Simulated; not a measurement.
# MgO (Fm-3m): cell relaxations under several functionals in Python

The task is cell relaxations under several functionals, for MgO (Fm-3m).

The COD entry's cell or inner coordinates are ideal or old and differ from later refinements, so a difference from it is no clean test against experiment.

Program: the Python package of the program. The levels of theory stand in the script. These are calculated values, not measurements.

**Experimental background.**

From “Disentangling orbital and spin exchange interactions for Co^2+ on a rocksalt lattice”, 2018, arxiv:1807.05012, for a powder of MgO at 300 K: lattice constant a 4.2118 ± 0.0001 Å.

How close the calculation comes is told below.

### 1 The structure

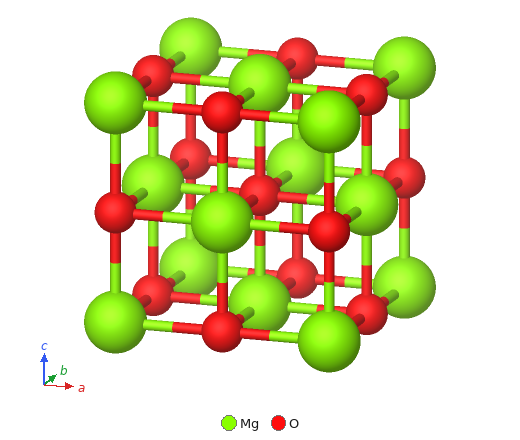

The starting structure, viewed slightly off an axis; magnesium green, oxygen red. The cell is the conventional one. Atoms on cell faces are repeated.

No structure file is read: the coordinates are typed or built in the script.

### 2 Script

run_lattice.py

```python
"""Relaxed cell of MgO under several functionals."""

import dft as az
import numpy as np

def edges_and_angles(cell):
    cell = np.asarray(cell)
    a, b, c = np.linalg.norm(cell, axis=1)
    cosines = cell[1] @ cell[2] / (b * c), cell[0] @ cell[2] / (a * c), cell[0] @ cell[1] / (a * b)
    return (a, b, c, *np.degrees(np.arccos(cosines)))


def main() -> None:
    vectors = np.array([
        [0.0, 2.1085, 2.1085],
        [2.1085, 0.0, 2.1085],
        [2.1085, 2.1085, 0.0],
    ])
    system = (
        az.Lattice.of(vectors)
        .atom("Mg", (0.0, 0.0, 0.0))
        .atom("O", (0.5, 0.5, 0.5))
    )

    calculation = (
        system.calculation()
        .basis(420, xc_grid=1)  # plane waves up to this kinetic energy
        .accuracy("medium")
        .kpoints(spacing=0.61)
        .occupations("fixed")  # whole-number filling, right only where there is a gap
        .scf(max_iterations=80)
        .relax(cell=True, force_tolerance=0.01, max_displacement=0.05)
    )

    levels = [("pbe", "d4"), ("revpbe", "d3bj"), ("r2scan", "rvv10"), ("pbe", "d3bj")]
    print("level            a       b       c    alpha   beta  gamma  V/atom  steps")
    for name, dispersion in levels:
        seen = []
        run = calculation.functional(name, dispersion=dispersion).session().plan()
        outcome = run.execute(on_event=lambda e: seen.append(e) if e["event"] == "relax_step" else None)
        cell = outcome.lattice.cell_ang
        label = name if dispersion == "none" else f"{name}+{dispersion}"
        print("{:13s} {:7.4f} {:7.4f} {:7.4f} {:6.2f} {:6.2f} {:6.2f}".format(label, *edges_and_angles(cell)), f"{abs(np.linalg.det(cell)) / len(outcome.lattice.sites):7.3f} {len(seen):5d}")


if __name__ == "__main__":
    main()
```

### 3 The input behind the calls

The engine receives this input (first run):

```yaml
crystal:
  lattice:
    - [0.0, 2.1085, 2.1085]
    - [2.1085, 0.0, 2.1085]
    - [2.1085, 2.1085, 0.0]
  atoms:
    - { symbol: Mg, position: [0.0, 0.0, 0.0] }
    - { symbol: O, position: [0.5, 0.5, 0.5] }
accuracy: medium
basis:
  ecutwfc: 420.0
  xc_grid: 1
kpoints:
  mp_grid:
    kspacing: 0.61
hamiltonian:
  xc: pbe
  dispersion: d4
scf:
  max_iter: 80
  occupations:
    method: fixed
relax:
  f_tol: 0.01
  max_displacement: 0.05
  cell: {}
```

### 4 Running it

Launch:

```sh
python run_lattice.py
```

Output:

```text
level            a       b       c    alpha   beta  gamma  V/atom  steps
pbe+d4         2.9879  2.9879  2.9879  60.00  60.00  60.00   9.431     6
revpbe+d3bj    2.9676  2.9676  2.9676  60.00  60.00  60.00   9.240     6
DeckWarning: basis.ecutwfc = 420 eV is below the records' recommended 500 eV, and the density's cutoff is lower with it unless basis.ecutrho_ratio is high enough to keep the records' density cutoff: compare with a run at a higher cutoff
r2scan+rvv10   2.9664  2.9664  2.9664  60.00  60.00  60.00   9.228     6
pbe+d3bj       2.9754  2.9754  2.9754  60.00  60.00  60.00   9.313     4
```

(Warnings from the package without file and line.)

It took 11 s on 1 thread of AMD EPYC 7R43 (Zen 3), shared host; peak memory 0.38 GiB.

Lines on the test bed's own set-up are left out of the output.

### 5 The runs side by side

The 4 runs, in the order started:

```
run  functional  dispersion  energy (eV/atom)  final volume (Å³/atom)  pressure (GPa)  gap on the mesh (eV)  SCF cycles in all  CPU time (s)
  1         pbe          d4        -1247.2302                    9.43            0.00                  4.65                 25           4.2
  2      revpbe        d3bj        -1249.2324                    9.24            0.00                  4.94                 27           1.4
  3      r2scan       rvv10        -1248.8314                    9.23            0.00                  5.71                 27           3.1
  4         pbe        d3bj        -1247.3578                    9.31           -0.04                  4.77                 19          0.95
```

Totals hang on method, basis and potentials, so only like runs compare.

### 6 The relaxation of run 1, step by step

Relaxation path:

```csv
step,energy from step 1 (eV/cell),largest force component (eV/Å),pressure (GPa),volume (Å³)
1,0.0000,0.0000,0.95,18.75
2,0.0000,0.0000,0.53,18.80
3,0.0001,0.0000,0.00,18.86
4,-0.0001,0.0000,0.05,18.86
5,0.0000,0.0000,0.00,18.86
6,0.0000,0.0000,0.00,18.86
```

Step 1 is the start. Steps 4, 6 each repeat the geometry before them on a plane-wave basis chosen anew, so the energy can jump there without any move.

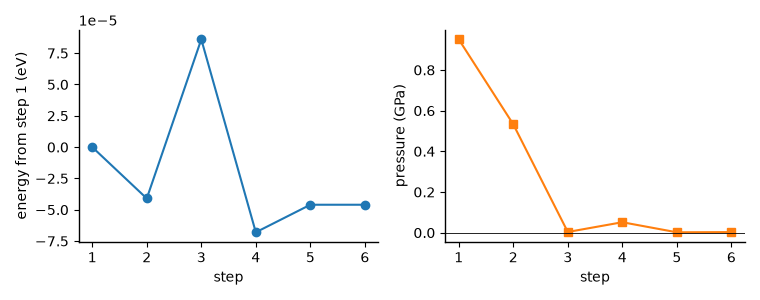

Energy and pressure along the relaxation.

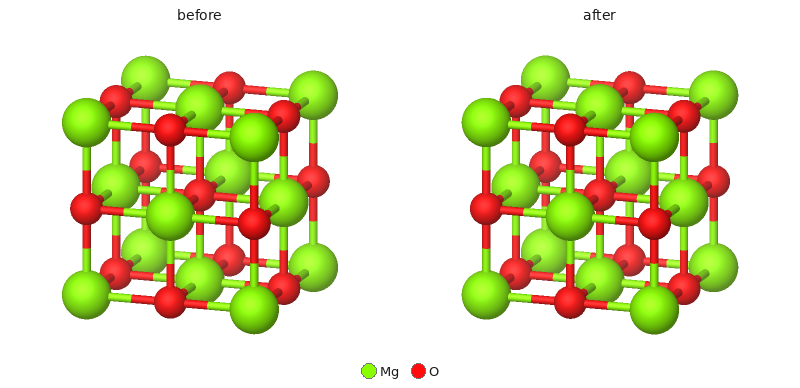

Before and after, at one scale. The change is too small to see at this scale.

Lengths and angles in the start's conventional setting:

|  | before | after | change |
| --- | --- | --- | --- |
| a (Å) | 4.217 | 4.226 | +0.2 % |
| b (Å) | 4.217 | 4.226 | +0.2 % |
| c (Å) | 4.217 | 4.226 | +0.2 % |
| volume (Å³/atom) | 9.37 | 9.43 | +0.6 % |
| shortest distance (Å) | 2.108 | 2.113 | +0.2 % |
| space group (0.01 Å) | Fm-3m | Fm-3m | same |

The run keeps the 48 symmetry operations of the start, so it could not have lowered the symmetry.

### 7 Path of the relaxation of run 4

The steps of the relaxation:

```csv
step,E - E(step 1) (eV/cell),largest force component (eV/Å),pressure (GPa),volume (Å³)
1,0.0000,0.0000,-1.06,18.75
2,-0.0005,0.0000,-0.60,18.69
3,-0.0009,0.0000,0.01,18.63
4,-0.0007,0.0000,-0.04,18.63
```

Step 1 is the start. Step 4 repeats the geometry before it on a plane-wave basis chosen anew for that cell, so its energy need not be comparable with the rows above.

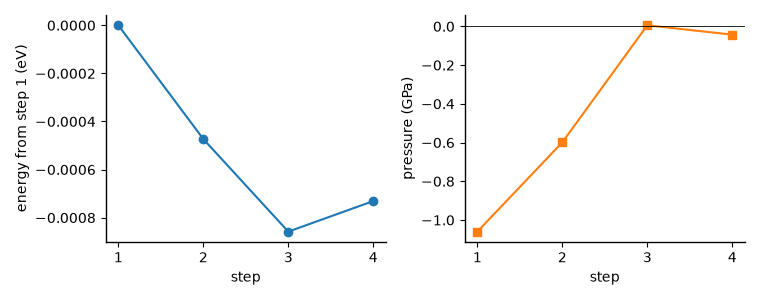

Energy and pressure along the relaxation.

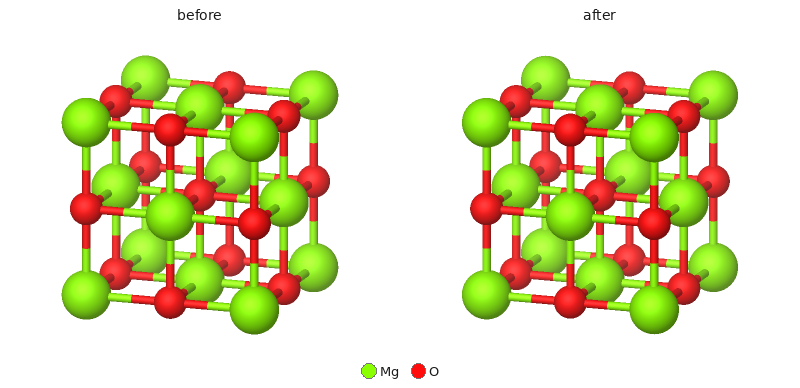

Before and after, at one scale. The change is too small to see at this scale.

Lengths and angles in the start's conventional setting:

|  | before | after | change |
| --- | --- | --- | --- |
| a (Å) | 4.217 | 4.208 | -0.2 % |
| b (Å) | 4.217 | 4.208 | -0.2 % |
| c (Å) | 4.217 | 4.208 | -0.2 % |
| volume (Å³/atom) | 9.37 | 9.31 | -0.6 % |
| shortest distance (Å) | 2.108 | 2.104 | -0.2 % |
| space group (0.01 Å) | Fm-3m | Fm-3m | same |

The run keeps the 48 symmetry operations of the start, so it could not have lowered the symmetry.

### 8 Results

| quantity | value |
| --- | --- |
| runs compared | 4 |
| MgO (run 1): relaxed volume, space group | 9.43 Å³/atom, Fm-3m |
| MgO (run 2): relaxed volume, space group | 9.24 Å³/atom, Fm-3m |
| MgO (run 3): relaxed volume, space group | 9.23 Å³/atom, Fm-3m |
| MgO (run 4): relaxed volume, space group | 9.31 Å³/atom, Fm-3m |

Run 3 has a cutoff under the recommended one, so what rests on it isn't a property of the system. From smallest to largest: r2SCAN+RVV10 (9.23 Å³ an atom, -1.6 % against the start), revPBE+D3BJ (9.24 Å³ an atom, -1.4 % against the start), PBE+D3BJ (9.31 Å³ an atom, -0.6 % against the start) and PBE+D4 (9.43 Å³ an atom, +0.6 % against the start). The spread is 2.2 % in volume. In run 1, over 3 moves the cell grew by 0.6 % in volume, and the space group stayed Fm-3m. In run 4, the volume shrank by 0.6 % over 2 moves, and the space group stayed Fm-3m. What to keep in mind:
- The cutoff lies under the one recommended for these potentials in some of the runs.
- Forces vanish by symmetry, so the ions can't move, and the end may be a saddle.
- The k-point mesh is coarse, and energy and stress weren't tested for convergence.
- Edges and angles that the script prints are those of the cell as typed, here a primitive one.
- Of the deposited cell: the entry's cell lengths or inner coordinates differ somewhat from later room-temperature determinations.
- xc_grid=1 is under the default for a meta-GGA and makes forces and stresses depend on the grid. Against the measured lattice constant a of MgO, 4.2118 Å (300 K; powder; “Disentangling orbital and spin exchange interactions for Co^2+ on a rocksalt lattice”, 2018, arxiv:1807.05012), the calculated 4.226 Å is off by +0.3 %. 4 values of this kind are on record (4.2118 to 4.21322 Å); this one was drawn at random among those near their median, those with a stated uncertainty first. That is the cell relaxed with PBE+D4. The calculation is for a static lattice.
